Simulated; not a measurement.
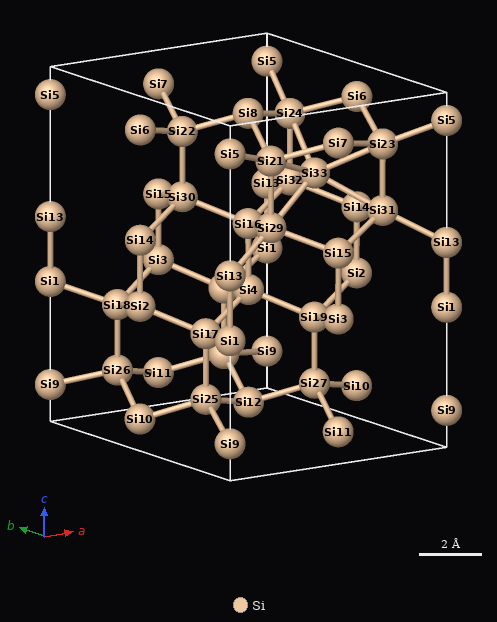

Fig. 1: The structure (ball-and-stick view of the cell of the calculation, seen at an oblique angle; atoms are numbered from 1 in the order of the input). An atom can appear more than once, as a periodic image.

## Single-point calculation, with input and output: Si (charge +1) (part 1 of 2)

System: Si (defect cell, 33 atoms in the cell, total charge +1).
Method: DFT PBE, scalar-relativistic, plane waves, PAW, spin-polarised.

The structure derives from an entry of the Crystallography Open Database. Figures and captions count atoms from 1; the log counts them from 0 in places.

**Input file**
```yaml
crystal:
  lattice:
    - [7.5896, 0.0, 0.0]
    - [-3.7948, 6.572786, 0.0]
    - [0.0, 0.0, 12.7099]
  atoms:
    - { symbol: Si, position: [-0.0022358469, -0.0023231758, 0.3952417664] }
    - { symbol: Si, position: [-0.0035269086, 0.4973552275, 0.4087545214] }
    - { symbol: Si, position: [0.4986781796, -0.0002553711, 0.4090225998] }
    - { symbol: Si, position: [0.4982187107, 0.4977371284, 0.4087726753] }
    - { symbol: Si, position: [-0.0022035017, -0.0022755912, 0.9217727906] }
    - { symbol: Si, position: [-0.0008405711, 0.4989086357, 0.9054204593] }
    - { symbol: Si, position: [0.4979434023, -0.0020347119, 0.9050277634], spin: 0.2 }
    - { symbol: Si, position: [0.4970102892, 0.4986857928, 0.9054231508] }
    - { symbol: Si, position: [-0.002278194, -0.0021829358, 0.1046974767] }
    - { symbol: Si, position: [-0.0036788292, 0.4972134726, 0.0912048416] }
    - { symbol: Si, position: [0.4985289522, -0.0004085633, 0.0909490171] }
    - { symbol: Si, position: [0.4982130673, 0.497630391, 0.091239064] }
    - { symbol: Si, position: [-0.0025150051, -0.0024882183, 0.5781298494] }
    - { symbol: Si, position: [-0.0010338121, 0.4987939744, 0.5946151169] }
    - { symbol: Si, position: [0.4973901771, -0.002710733, 0.5949861597], spin: 0.2 }
    - { symbol: Si, position: [0.496910796, 0.4985559182, 0.5946578612] }
    - { symbol: Si, position: [0.1667334776, 0.33609994, 0.3424499624] }
    - { symbol: Si, position: [0.1673811616, 0.8288522548, 0.3423772666] }
    - { symbol: Si, position: [0.6642509461, 0.331648563, 0.3431979676] }
    - { symbol: Si, position: [0.6593038518, 0.8291339555, 0.3424081841] }
    - { symbol: Si, position: [0.3207475371, 0.1599201216, 0.8438049459], spin: 0.2 }
    - { symbol: Si, position: [0.3314752747, 0.6654102996, 0.8419822301] }
    - { symbol: Si, position: [0.8371679888, 0.1600767033, 0.8437624071], spin: 0.2 }
    - { symbol: Si, position: [0.8358744226, 0.6745753152, 0.8438868036] }
    - { symbol: Si, position: [0.1668040503, 0.3362745852, 0.1575762142] }
    - { symbol: Si, position: [0.1671827907, 0.8287229586, 0.1574865977] }
    - { symbol: Si, position: [0.6641797504, 0.3314852439, 0.1568232085] }
    - { symbol: Si, position: [0.6592034374, 0.8290313295, 0.1575113705] }
    - { symbol: Si, position: [0.3203897993, 0.1595683831, 0.6562403433], spin: 0.2 }
    - { symbol: Si, position: [0.3311120555, 0.664890057, 0.658124606] }
    - { symbol: Si, position: [0.8368035098, 0.1598520484, 0.6561743173], spin: 0.2 }
    - { symbol: Si, position: [0.835857788, 0.6745567889, 0.6563708904] }
    - { symbol: Si, position: [0.6640227422, 0.330471142, 0.7497859176], spin: 0.2 }
magnetization:
  spin_polarized: true
total_charge: 1
basis:
  ecutwfc: 420
  fft_grid_basis: typed
kpoints:
  mp_grid: { grid: [3, 3, 1] }
hamiltonian:
  xc: pbe
  pseudopotentials: { kind: paw }
scf:
  occupations: { method: gaussian, width: 0.05 }
output:
  forces: true
  stress: false
  eigenvalues: true
  bader: true
  write_density: true
  volumetric_format: npy
  populations: true
```

Command:
```bash
dft run input.yaml --threads 4 --pin off --max-ram 10240MiB --backend cpu --events-out ev --progress --plain --runs-dir out
```

**Log**
```
Engine: dft, aarch64-unknown-linux-gnu
Pseudopotentials: kind: paw
Pseudopotential: Si, paw, valence charge 4, recommended cutoff 420 eV (normal), Si.paw
Functional definition: PBE
  parameter kappa = 0.804
  parameter beta = 0.06672455060314922
  exchange = pbe_x(kappa = kappa, mu = beta*pi^2/3)
  correlation = pbe_c(beta = beta)
Crystal: 33 atoms, lattice volume = 634.031 Å³
Basis set: ecut = 420 eV, 12427 PW (Γ), exchange–correlation on 108×108×180 points (8 copies of the dense FFT grid, shifted against one another)
Bands: 100, of which v1, the nominal top of the filled ones, is band 66 counted from 1 (65 counted from 0)
Symmetry: 1 space group operations
Space group: P1 (ITA 1), of the structure as read, at distance tolerance 8.6e-5 Å
Magnetic group: BNS 1.1 (UNI 1), of the structure as read, at distance tolerance 8.6e-5 Å
k-points: 5 of 9 (time reversal used)
Non-local potential: Si, projectors of the file, l = 0: 2, l = 1: 2, l = 2: 2
PAW form: soft (Blöchl's): semilocal exchange-correlation on the pseudo side does not see the compensation charge
PAW one-centre angular grid: Si, 110 points (default); XC on 64 Gauss nodes
Initial density: superposition of atomic densities (chi_scale 0.1, normalization cell)
Starting moments: Σ|m| = 1.4 μB on 7 of 33 sites
Initial wavefunctions: pseudopotential atomic-orbital guess
Functional: x = pbe(κ = 0.804, μ = 0.2195149727645171), c = pbe(β = 0.06672455060314922)
SCF iter   1: F=—  HF=-20987.938547 eV  |F-HF|=—  |Δ(HF+E_count)|=         —  Δρ=2.32e-2 (↑2.29e-2 ↓2.32e-2)  dr2=1.27e1  dr2_m=2.04e-2  M=0.624 μB ∫|m|=0.641 μB  β_m=0.30  ethr=3.10e-3  ⟨swp⟩=6.7  Hψ=4936  notcnv=0  defer=31
preconditioner: auto → Resta (q_TF=auto, 2.098 Å⁻¹)  ε∞=5.4  [insulator: Δε(μ)=0.050 eV  Ē_g=8.081 eV  σ=0.050 eV  W_gap=0.52  n_scr=98 (ndim 8)  ℏωp=16.9 eV  f_vac=0.000  D(μ)=11.08/eV (n_scr^D=66)  ε∞_Penn≈5.4]
spin=Collinear: Resta preconditioning applied to the charge; magnetization (m = ρ↑ − ρ↓) channel mixes plain (no charge-response kernel on spin).
SCF iter   2: F=—  HF=-20986.623009 eV  |F-HF|=—  |Δ(HF+E_count)|=    1.32e0  Δρ=1.74e-2 (↑1.71e-2 ↓1.74e-2)  dr2=7.27e0  dr2_m=1.11e-2  M=0.592 μB ∫|m|=0.606 μB  β_m=0.30  ethr=3.10e-3  ⟨swp⟩=1.0  Hψ=1150  notcnv=0  defer=44
preconditioner: auto → Kerker (q_TF=auto, 2.098 Å⁻¹)  [metal: Δε(μ)=0.041 eV  Ē_g=8.045 eV  σ=0.050 eV  W_gap=0.44  n_scr=98 (ndim 8)  ℏωp=16.9 eV  f_vac=0.000  D(μ)=11.70/eV (n_scr^D=66)]
spin=Collinear: Kerker preconditioning applied to the charge; magnetization (m = ρ↑ − ρ↓) channel mixes plain (no charge-response kernel on spin).
SCF iter   3: F=—  HF=-20984.910803 eV  |F-HF|=—  |Δ(HF+E_count)|=    1.71e0  Δρ=2.45e-3 (↑2.34e-3 ↓2.45e-3)  dr2=1.69e-1  dr2_m=6.13e-3  M=0.499 μB ∫|m|=0.514 μB  β_m=0.30  ethr=3.10e-3  ⟨swp⟩=3.1  Hψ=1480  notcnv=0  defer=44
SCF iter   4: F=—  HF=-20984.926400 eV  |F-HF|=—  |Δ(HF+E_count)|=   1.56e-2  Δρ=1.84e-3 (↑1.70e-3 ↓1.84e-3)  dr2=1.10e-1  dr2_m=3.44e-3  M=0.474 μB ∫|m|=0.487 μB  β_m=0.30  ethr=1.29e-4  ⟨swp⟩=1.7  Hψ=1164  notcnv=0  defer=261
SCF iter   5: F=—  HF=-20984.979540 eV  |F-HF|=—  |Δ(HF+E_count)|=   5.31e-2  Δρ=7.38e-4 (↑6.82e-4 ↓7.38e-4)  dr2=6.73e-3  dr2_m=2.01e-3  M=0.437 μB ∫|m|=0.449 μB  β_m=0.30  ethr=8.40e-5  ⟨swp⟩=2.0  Hψ=1288  notcnv=0  defer=261
SCF iter   6: F=—  HF=-20984.979993 eV  |F-HF|=—  |Δ(HF+E_count)|=   4.53e-4  Δρ=5.52e-4 (↑5.17e-4 ↓5.52e-4)  dr2=4.47e-3  dr2_m=1.15e-3  M=0.418 μB ∫|m|=0.429 μB  β_m=0.30  ethr=5.14e-6  ⟨swp⟩=1.0  Hψ=727  notcnv=0  defer=261
SCF iter   7: F=—  HF=-20984.980534 eV  |F-HF|=—  |Δ(HF+E_count)|=   5.40e-4  Δρ=3.60e-4 (↑3.48e-4 ↓3.60e-4)  dr2=9.13e-4  dr2_m=6.76e-4  M=0.399 μB ∫|m|=0.410 μB  β_m=0.30  ethr=3.41e-6  ⟨swp⟩=2.0  Hψ=1386  notcnv=0  defer=261
Mixer restart at iter 7: flushing history
spin-set hold released at iteration 7 (site moments contracting): the magnetisation degrees of freedom join the quasi-Newton model from the next iteration; the mixer history was flushed
SCF iter   8: F=—  HF=-20984.981076 eV  |F-HF|=—  |Δ(HF+E_count)|=   5.43e-4  Δρ=2.77e-4 (↑2.67e-4 ↓2.77e-4)  dr2=6.45e-4  dr2_m=3.99e-4  M=0.384 μB ∫|m|=0.395 μB  β_m=0.65  ethr=6.97e-7  ⟨swp⟩=1.4  Hψ=731  notcnv=0  defer=261
SCF iter   9: F=—  HF=-20984.982009 eV  |F-HF|=—  |Δ(HF+E_count)|=   9.33e-4  Δρ=6.55e-5 (↑6.55e-5 ↓5.59e-5)  dr2=7.78e-5  dr2_m=1.94e-5  M=0.316 μB ∫|m|=0.329 μB  β_m=0.82  ethr=4.93e-7  ⟨swp⟩=2.0  Hψ=1389  notcnv=0  defer=261
SCF iter  10: F=—  HF=-20984.982132 eV  |F-HF|=—  |Δ(HF+E_count)|=   1.23e-4  Δρ=4.02e-5 (↑3.88e-5 ↓4.02e-5)  dr2=5.20e-6  dr2_m=8.84e-6  M=0.263 μB ∫|m|=0.274 μB  β_m=0.91  ethr=5.94e-8  ⟨swp⟩=2.5  Hψ=1670  notcnv=0  defer=273
SCF iter  11: F=—  HF=-20984.982206 eV  |F-HF|=—  |Δ(HF+E_count)|=   7.38e-5  Δρ=2.89e-5 (↑2.89e-5 ↓2.80e-5)  dr2=2.31e-6  dr2_m=4.63e-6  M=0.222 μB ∫|m|=0.230 μB  β_m=0.96  ethr=3.97e-9  ⟨swp⟩=3.0  Hψ=2053  notcnv=0  defer=273
SCF iter  12: F=—  HF=-20984.982228 eV  |F-HF|=—  |Δ(HF+E_count)|=   2.13e-5  Δρ=2.50e-5 (↑2.50e-5 ↓2.36e-5)  dr2=1.23e-6  dr2_m=3.41e-6  M=0.206 μB ∫|m|=0.214 μB  β_m=0.35  ethr=1.76e-9  ⟨swp⟩=3.2  Hψ=1761  notcnv=0  defer=273
SCF iter  13: F=—  HF=-20984.982257 eV  |F-HF|=—  |Δ(HF+E_count)|=   2.97e-5  Δρ=1.88e-5 (↑1.88e-5 ↓1.88e-5)  dr2=5.13e-7  dr2_m=2.05e-6  M=0.179 μB ∫|m|=0.185 μB  β_m=0.58  ethr=9.38e-10  ⟨swp⟩=3.0  Hψ=2051  notcnv=0  defer=273
SCF iter  14: F=—  HF=-20984.982302 eV  |F-HF|=—  |Δ(HF+E_count)|=   4.43e-5  Δρ=1.06e-5 (↑9.34e-6 ↓1.06e-5)  dr2=1.17e-7  dr2_m=5.70e-7  M=0.114 μB ∫|m|=0.118 μB  β_m=0.93  ethr=3.91e-10  ⟨swp⟩=4.0  Hψ=2577  notcnv=0  defer=273
SCF iter  15: F=—  HF=-20984.982322 eV  |F-HF|=—  |Δ(HF+E_count)|=   2.02e-5  Δρ=5.84e-6 (↑3.38e-6 ↓5.84e-6)  dr2=4.16e-7  dr2_m=1.01e-7  M=0.050 μB ∫|m|=0.052 μB  β_m=0.97  ethr=7.63e-11  ⟨swp⟩=17.2  Hψ=7617  notcnv=0
SCF iter  16: F=—  HF=-20984.982326 eV  |F-HF|=—  |Δ(HF+E_count)|=   4.37e-6  Δρ=1.21e-6 (↑1.03e-6 ↓1.21e-6)  dr2=7.25e-8  dr2_m=1.19e-9  M=0.002 μB ∫|m|=0.002 μB  β_m=0.98  ethr=7.63e-11  ⟨swp⟩=5.9  Hψ=5422  notcnv=0
SCF iter  17: F=—  HF=-20984.982326 eV  |F-HF|=—  |Δ(HF+E_count)|=   1.24e-8  Δρ=5.36e-7 (↑4.21e-7 ↓5.36e-7)  dr2=8.62e-9  dr2_m=5.05e-10  M=-0.003 μB ∫|m|=0.003 μB  β_m=0.99  ethr=5.54e-11  ⟨swp⟩=4.7  Hψ=3199  notcnv=0
SCF iter  18: F=-20984.982326 eV  HF=-20984.982326 eV  |F-HF|=1.96e-10  |Δ(HF+E_count)|=   2.11e-8  Δρ=1.06e-7 (↑1.03e-7 ↓1.06e-7)  dr2=4.63e-10  dr2_m=1.92e-11  M=0.001 μB ∫|m|=0.001 μB  ethr=6.58e-12  ⟨swp⟩=4.2  Hψ=3029  notcnv=0
SCF 1 converged in 18 iterations: F = -20984.982326 eV  dr2 = 4.63e-10
  greatest PAW one-centre occupation: 0.726 electrons in one spin orbital (limit 2), on the Si atom at site 32 (counted from 0), in its partial waves of l = 0
```

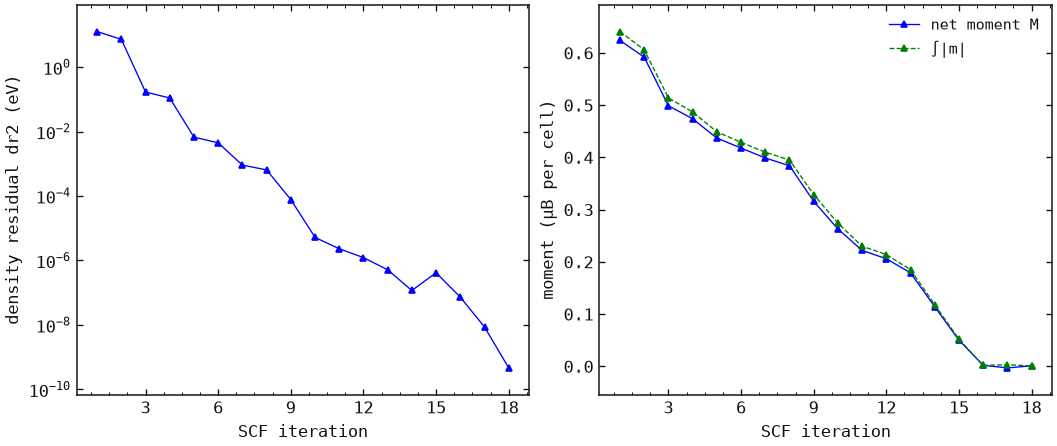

Fig. 2: Convergence of the self-consistent field: density residual dr2 and magnetic moment against the SCF iteration. The residual comes down, with one marked jump up, by a factor of about 4, at step 15. The net moment goes from 0.6 to 0.0 μB per cell, and ∫|m| falls to zero.

```
WARN: the starting moments were not kept: the SCF closed with an absolute magnetisation of 7.1e-4 μB, where they sum to 1.4 μB in size (7 sites). That is at most 0.1 of that sum. Measured as dr2_m measures the in/out step, that magnetisation stands 8.5e-9 eV from none, at or under the dr2_threshold of 1.0e-7 eV: it is no larger than a step whose dr2_m would equal this threshold. The system may hold no moment; this SCF shows only that its start led to no more than that. To try another start: raise the starting moments (crystal.atoms[].spin, magnetization.per_species, magnetization.initial_magnetization, or on a non-collinear deck that types none of these the spinor_matrix: blocks that start its atoms; where the total moment is fixed, keep their sum and leave initial_magnetization as it is; typed ones take the place of any that the run laid by itself, positive ones on a crystal's lanthanoids without a Hubbard term where scf.initial_density.shell_occupations: [] is typed) or, if the notice of its spin-set hold's release reads "site moments contracting" or "site moments show no strong build", lengthen the hold (scf.mixing.spin_hold: { on: { confirm: 4 } }). Each may lead to a state that holds a moment. A second SCF, from the converged charge density, with the starting moments and any scf.initial_density.shell_occupations laid on it anew, would have followed, and was not run: the deck does not ask for one (magnetization.retry_lost_moments is false, the default). To let it run, set magnetization.retry_lost_moments: true and run the deck again, where that key's refused combinations let it; where memory then withholds it, that run's warning says so.
SCF converged after 18 iterations
Magnetization: 0.0007 μB (65.5003 up, 65.4997 down)
Absolute magnetization: 0.0007 μB (∫|ρ↑−ρ↓|, with the PAW one-centre terms)
Spin contamination: 0.0000 ħ² per cell (⟨S²⟩ above its minimum at these occupations)
Per-site moments (μB) at R_I (Å): [(7.957437853784768e-6, 0.9583942006435309), (3.31043770815999e-6, 0.9638133957205641), (3.0684496298076697e-6, 0.9637183645179541), (3.2857188603666335e-6, 0.9636314056194305), (2.8513668786268965e-5, 0.9590438257346736), (6.191775380381038e-6, 0.9604276585481216), (6.015309781183072e-6, 0.9603249077824529), (6.204556559203568e-6, 0.9602904877328909), (7.976137460928024e-6, 0.9586150311121909), (3.2806284666904353e-6, 0.9637150958677065), (3.074327605999992e-6, 0.9636125396992662), (3.2746839848836994e-6, 0.9634719903487237), (2.8626803161587e-5, 0.958852116060351), (6.31532893569508e-6, 0.9601242315962265), (6.087234975109642e-6, 0.960096057285405), (6.29014501861115e-6, 0.9600138676705574), (2.3786629630500527e-6, 0.9583942006435309), (2.548890229762394e-6, 0.9585527996246112), (6.669957212023573e-7, 0.96378904748722), (2.5394826062460955e-6, 0.9585561540290022), (5.711148714799312e-6, 0.9663285605468658), (5.386914524460356e-6, 0.9602904877328909), (5.7111876273025345e-6, 0.9664971797866673), (5.605916908046948e-6, 0.9666317274788158), (2.3704743080372538e-6, 0.9586150311121909), (2.56641176874714e-6, 0.9587326308065124), (6.68297373290934e-7, 0.9638561975673234), (2.5582153089809844e-6, 0.958675786421233), (5.731944116958926e-6, 0.9665308398210408), (5.45052282634246e-6, 0.9600138676705574), (5.742775501257439e-6, 0.9666731181923166), (5.6707023708631966e-6, 0.9669424832139533), (9.427494227991872e-5, 1.0524935790784071)]
Free energy (F): -20984.982326 eV
Harris-Foulkes:  -20984.982326 eV  (|F-HF|=1.96e-10)
Internal energy: -20984.962960 eV  (E = F + TS)
E sigma→0 (E₀):  -20984.972643 eV
Entropy (-TS):   -0.019366 eV (-0.587 meV/atom)
Fermi energy:    7.035099 eV
```

Run time: the run behind this (33 atoms in its input) took 3 min of wall time on 4 threads of Arm Neoverse V1, with a peak memory of 1.7 GiB. The host was shared with other jobs. The program was a development build.
